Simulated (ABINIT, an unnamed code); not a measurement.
**A GW chain in ABINIT: Ca2H6Ru (Fm-3m)**

How does a plane-wave GW calculation on Ca2H6Ru (Fm-3m) run from the first input to the gap?

Program: ABINIT 10.8.3. Level of theory: LDA and many-body steps on it, plane waves. Results are calculated unless marked as measured.

**1. Starting point**

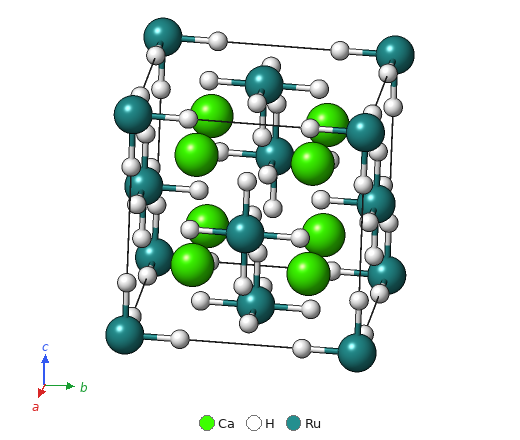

The starting structure, seen slightly off an axis (calcium green, hydrogen white, ruthenium teal). This picture shows the conventional cell, with its axes. Some periodic images of atoms are drawn too.

The cell and positions are those that the Materials Project relaxed with its own functionals (PBE, PBE+U or r2SCAN), kept fixed.

**2. Ground state**

This step: ABINIT 10.8.3; DFT, LDA, plane waves, norm-conserving pseudopotentials.

The ground-state density comes first.

The input, run.abi:

```
acell 3*1.0 Angstrom
rprim 
  -0.000000000000 3.596686060000 3.596686060000
  3.596686060000 -0.000000000000 3.596686060000
  3.596686060000 3.596686060000 -0.000000000000
ntypat 3
znucl 20 1 44
natom 9
typat 1 1 2 2 2 2 2 2 3
xred 
  0.750000000000 0.750000000000 0.750000000000
  0.250000000000 0.250000000000 0.250000000000
  0.762900690000 0.762900690000 0.237099310000
  0.237099310000 0.762900690000 0.237099310000
  0.762900690000 0.237099310000 0.237099310000
  0.237099310000 0.237099310000 0.762900690000
  0.762900690000 0.237099310000 0.762900690000
  0.237099310000 0.762900690000 0.762900690000
  0.000000000000 0.000000000000 0.000000000000
pp_dirpath "pseudos"
pseudos "Ca.upf, H.upf, Ru.upf"
ecut 40
ngkpt 6 6 6
nshiftk 1
shiftk 0 0 0
kptopt 1
chksymbreak 0
nband 29
occopt 1
tolvrs 1e-10
nstep 60
prtwf 0
optforces 0
optstress 0
indata_prefix "in"
outdata_prefix "out"
tmpdata_prefix "tmp"
```

Command:

```sh
OMP_NUM_THREADS=1 mpirun -n 4 abinit run.abi > log
```

Numbers of over 12 decimals in the logs are rounded to 6 here.

The log of the run:

```text
.Version 10.8.3 of ABINIT. v10.8.2 released Aug 2026.

 Symmetries : space group Fm -3 m (#225); Bravais cF (face-center cubic)
================================================================================
 Values of the parameters that define the memory need of the present run
     intxc =       0    ionmov =       0      iscf =       7    lmnmax =       6
     lnmax =       6     mgfft =      60  mpssoang =       3    mqgrid =    3001
     natom =       9  nloc_mem =       1    nspden =       1   nspinor =       1
    nsppol =       1      nsym =      48    n1xccc =    2501    ntypat =       3
    occopt =       1   xclevel =       1
-    mband =          29        mffmem =           1         mkmem =           4
       mpw =        7613          nfft =      216000          nkpt =          16
================================================================================
  Rough estimation (10% accuracy) of disk space for files :
================================================================================

--------------------------------------------------------------------------------
------------- Echo of variables that govern the present computation ------------
--------------------------------------------------------------------------------
 -outvars: echo values of preprocessed input variables --------
            acell      1.8897261259E+00  1.8897261259E+00  1.8897261259E+00 Bohr

      chksymbreak           0
             ecut      4.00000000E+01 Hartree
-          fftalg         312

              ixc       -1012
              kpt      0.00000000E+00  0.00000000E+00  0.00000000E+00
                       1.66666667E-01  0.00000000E+00  0.00000000E+00
                       3.33333333E-01  0.00000000E+00  0.00000000E+00
                       5.00000000E-01  0.00000000E+00  0.00000000E+00
                       1.66666667E-01  1.66666667E-01  0.00000000E+00
                       3.33333333E-01  1.66666667E-01  0.00000000E+00
                       5.00000000E-01  1.66666667E-01  0.00000000E+00
                      -3.33333333E-01  1.66666667E-01  0.00000000E+00
                      -1.66666667E-01  1.66666667E-01  0.00000000E+00
   [... 5 further rows ...]
                      -3.33333333E-01  3.33333333E-01  1.66666667E-01
                      -3.33333333E-01  5.00000000E-01  1.66666667E-01
         kptrlatt        6    0    0      0    6    0      0    0    6
          kptrlen      5.76723499E+01
P           mkmem           4
            natom           9
            nband          29
            ngfft          60      60      60
             nkpt          16
            nstep          60
             nsym          48
           ntypat           3
              occ      2.000000  2.000000  2.000000  2.000000  2.000000  2.000000
                       2.000000  2.000000  2.000000  2.000000  2.000000  2.000000
                       2.000000  2.000000  2.000000  2.000000  2.000000  2.000000
                       2.000000  2.000000  2.000000  0.000000  0.000000  0.000000
                       0.000000  0.000000  0.000000  0.000000  0.000000
        optforces           0
        optstress           0
            prtwf           0
            rprim     -0.0000000000E+00  3.5966860600E+00  3.5966860600E+00
[...]
spgroup         225

           tolvrs      1.00000000E-10

             xred      7.5000000000E-01  7.5000000000E-01  7.5000000000E-01
[...]
znucl       20.00000    1.00000   44.00000

================================================================================

 chkinp: Checking input parameters for consistency.

================================================================================
== DATASET  1 ==================================================================
-   mpi_nproc: 4, omp_nthreads: 1 (-1 if OMP is not activated)

--- !DatasetInfo
iteration_state: {dtset: 1, }
dimensions: {natom: 9, nkpt: 16, mband: 29, nsppol: 1, nspinor: 1, nspden: 1, mpw: 7613, }
cutoff_energies: {ecut:  40.0, pawecutdg:  -1.0, }
electrons: {nelect:   4.20000000E+01, charge:   0.00000000E+00, occopt:   1.00000000E+00, tsmear:   1.00000000E-02, }

 Real(R)+Recip(G) space primitive vectors, cartesian coordinates (Bohr,Bohr^-1):
 R(1)=  0.0000000  6.7967516  6.7967516  G(1)= -0.0735646  0.0735646  0.0735646
 R(2)=  6.7967516  0.0000000  6.7967516  G(2)=  0.0735646 -0.0735646  0.0735646
 R(3)=  6.7967516  6.7967516  0.0000000  G(3)=  0.0735646  0.0735646 -0.0735646
 Unit cell volume ucvol=  6.2796320E+02 bohr^3
 Angles (23,13,12)=  6.00000000E+01  6.00000000E+01  6.00000000E+01 degrees

 getcut: wavevector=  0.0000  0.0000  0.0000  ngfft=  60  60  60
         ecut(hartree)=     40.000   => boxcut(ratio)=   2.19250

--- Pseudopotential description ------------------------------------------------
- Ca Generated using ONCVPSP code by D. R. Hamann
- 20.00000  10.00000  180309                  znucl, zion, pspdat
12 -1012 2 -1 1724                            pspcod,pspxc,lmax,lloc,mmax
     nproj     2     2     2
  pspatm : epsatm=   12.51424511
         --- l  ekb(1:nproj) -->
[...]
pspatm: atomic psp has been read  and splines computed

- H Generated using ONCVPSP code by D. R. Hamann
-  1.00000   1.00000  180309                  znucl, zion, pspdat
12 -1012 1 -1 1180                            pspcod,pspxc,lmax,lloc,mmax
     nproj     2     1     0
  pspatm : epsatm=    0.35439867
         --- l  ekb(1:nproj) -->
[...]
1   -0.275071
 pspatm: atomic psp has been read  and splines computed

- Ru Generated using ONCVPSP code by D. R. Hamann
- 44.00000  16.00000  180309                  znucl, zion, pspdat
12 -1012 2 -1 1548                            pspcod,pspxc,lmax,lloc,mmax
     nproj     2     2     2
  pspatm : epsatm=   20.30498890
         --- l  ekb(1:nproj) -->
[...]
pspatm: atomic psp has been read  and splines computed

   1.99331459E+03                                ecore*ucvol(ha*bohr**3)
--------------------------------------------------------------------------------

_setup2: Arith. and geom. avg. npw (full set) are    7588.042    7588.029

================================================================================

--- !BeginCycle
iteration_state: {dtset: 1, }
solver: {iscf: 7, nstep: 60, nline: 4, wfoptalg: 0, }
tolerances: {tolvrs: 1.00E-10, }

     iter   Etot(hartree)      deltaE(h)  residm     vres2
 ETOT  1  -181.97562597564    -1.820E+02 6.975E-02 4.180E+02
 ETOT  2  -181.79006920498     1.856E-01 2.216E-02 3.742E+03
 ETOT  3  -182.14052726700    -3.505E-01 8.996E-03 1.134E+02
 ETOT  4  -182.14979072612    -9.263E-03 8.391E-03 1.971E+00
 ETOT  5  -182.14999532588    -2.046E-04 7.255E-03 1.033E-01
 ETOT  6  -182.14999805545    -2.730E-06 3.856E-03 1.557E-02
 ETOT  7  -182.14999944379    -1.388E-06 2.411E-03 4.214E-04
 ETOT  8  -182.14999948445    -4.065E-08 2.072E-03 1.736E-05
 ETOT  9  -182.14999948604    -1.594E-09 9.332E-04 4.036E-07
 ETOT 10  -182.14999948608    -3.578E-11 2.750E-03 5.157E-08
 ETOT 11  -182.14999948608    -4.974E-12 8.499E-04 1.171E-11

 At SCF step   11       vres2   =  1.17E-11 < tolvrs=  1.00E-10 =>converged.

--- !ResultsGS
iteration_state: {dtset: 1, }
comment   : Summary of ground state results
lattice_vectors:
- [ -0.0000000,   6.7967516,   6.7967516, ]
- [  6.7967516,  -0.0000000,   6.7967516, ]
- [  6.7967516,   6.7967516,  -0.0000000, ]
lattice_lengths: [   9.61206,    9.61206,    9.61206, ]
lattice_angles: [ 60.000,  60.000,  60.000, ] # degrees, (23, 13, 12)
lattice_volume:   6.2796320E+02
convergence: {deltae: -4.974E-12, res2:  1.171E-11, residm:  8.499E-04, diffor:  0.000E+00, }
etotal    :  -1.82149999E+02
entropy   :   0.00000000E+00
fermie    :   1.58071027E-01
cartesian_stress_tensor: null
pressure_GPa: null
xred      :
- [  7.5000E-01,   7.5000E-01,   7.5000E-01, Ca]
- [  2.5000E-01,   2.5000E-01,   2.5000E-01, Ca]
- [  7.6290E-01,   7.6290E-01,   2.3710E-01,  H]
- [  2.3710E-01,   7.6290E-01,   2.3710E-01,  H]
- [  7.6290E-01,   2.3710E-01,   2.3710E-01,  H]
- [  2.3710E-01,   2.3710E-01,   7.6290E-01,  H]
- [  7.6290E-01,   2.3710E-01,   7.6290E-01,  H]
- [  2.3710E-01,   7.6290E-01,   7.6290E-01,  H]
- [  0.0000E+00,   0.0000E+00,   0.0000E+00, Ru]
cartesian_forces: null
force_length_stats: {min: null, max: null, mean: null, }

 Integrated electronic density in atomic spheres:
 ------------------------------------------------
 Atom  Sphere_radius  Integrated_density
[...]
================================================================================

 ----iterations are completed or convergence reached----

 Mean square residual over all n,k,spin=   64.884E-07; max=  84.988E-05
 reduced coordinates (array xred) for    9 atoms
[...]
0.762900690000      0.237099310000      0.237099310000
       0.237099310000      0.237099310000      0.762900690000
       0.762900690000      0.237099310000      0.762900690000
       0.237099310000      0.762900690000      0.762900690000
       0.000000000000      0.000000000000      0.000000000000
 rms dE/dt=  0.0000E+00; max dE/dt=  0.0000E+00; dE/dt below (all hartree)
    1       0.000000000000      0.000000000000      0.000000000000
    2       0.000000000000      0.000000000000      0.000000000000
    3       0.000000000000      0.000000000000      0.000000000000
    4       0.000000000000      0.000000000000      0.000000000000
    5       0.000000000000      0.000000000000      0.000000000000
    6       0.000000000000      0.000000000000      0.000000000000
    7       0.000000000000      0.000000000000      0.000000000000
    8       0.000000000000      0.000000000000      0.000000000000
    9       0.000000000000      0.000000000000      0.000000000000

 cartesian coordinates (angstrom) at end:
    1      5.395029     5.395029     5.395029
[...]
5      1.705544     3.596686     3.596686
    6      3.596686     3.596686     1.705544
    7      3.596686     5.487829     3.596686
    8      5.487829     3.596686     3.596686
    9      0.000000     0.000000     0.000000
 length scales=  1.889726125908  1.889726125908  1.889726125908 bohr
              =  1.000000000000  1.000000000000  1.000000000000 angstroms
 prteigrs : about to open file out_EIG
 Fermi (or HOMO) energy (hartree) =   0.15807   Average Vxc (hartree)=  -0.37664
 Eigenvalues (hartree) for nkpt=  16  k points:
 kpt#   1, nband= 29, wtk=  0.00463, kpt=  0.0000  0.0000  0.0000 (reduced coord)
  -2.42989   -1.33181   -1.33181   -1.33181   -1.26492   -1.26320   -0.57876   -0.57876
  -0.57876   -0.57318   -0.57318   -0.57318   -0.07507    0.02590    0.02590    0.09184
   0.09184    0.09184    0.15321    0.15321    0.15321    0.30747    0.30747    0.37112
   0.40113    0.40114    0.40115    0.44213    0.45430
 prteigrs : prtvol=0 or 1, do not print more k-points.

--- !EnergyTerms
iteration_state     : {dtset: 1, }
comment             : Components of total free energy in Hartree
kinetic             :  6.23200327299279E+01
hartree             :  4.88012421483654E+01
xc                  : -3.36865630874287E+01
Ewald energy        : -1.10165637359960E+02
psp_core            :  3.17425382918028E+00
local_psp           : -1.65949040939845E+02
non_local_psp       :  1.33557131936789E+01
total_energy        : -1.82149999486081E+02
total_energy_eV     : -4.95655399072099E+03
band_energy         : -2.33463055313825E+01

== END DATASET(S) ==============================================================
================================================================================

 -outvars: echo values of variables after computation  --------
           etotal     -1.8214999949E+02
            nband          29
             nkpt          16
          spgroup         225
 [... the other variables as echoed above ...]

 Calculation completed.
```

Elapsed: 50 s, on 4 MPI ranks of Arm Neoverse V1, shared host; peak memory 0.48 GiB.

Numbers from this step:

```yaml
total_energy: -4956.5540 eV
gap: 2.294 eV
k_of_the_valence_top: -0.3333, 0.5, 0.1667
k_of_the_conduction_bottom: 0.5, 0.5, 0
least_direct_gap: 2.299 eV
```

The gap is indirect, with the least direct gap 0.006 eV higher.

(Continued in part 2 of 3.)

[Paths, hosts, dates, memory and timing lines, banners, echoed tables and standing remarks are left out of the program output.]

[Logs are printed without paths, hosts, clocks, repeated set-up lines and the standing remarks that a program may print on its own settings, such as how far it seeks lower states.]

[Runs of the session that timed out or met a known fault of the program may be left out.]

[Hosts, paths, dates, database ids (printed as entryN), source tags and the programs' standing remarks are cut or masked in the printed files.]

[G0W0 gaps are taken among the corrected bands and points alone; a level outside them can change the order at an edge.]

[Where the unnamed code stands beside ABINIT at settings called matched, ABINIT's density can come from a denser mesh and the files from another edition; pairs whose starting gaps differed by over 0.03 eV were left out, so agreement reads better than it is.]
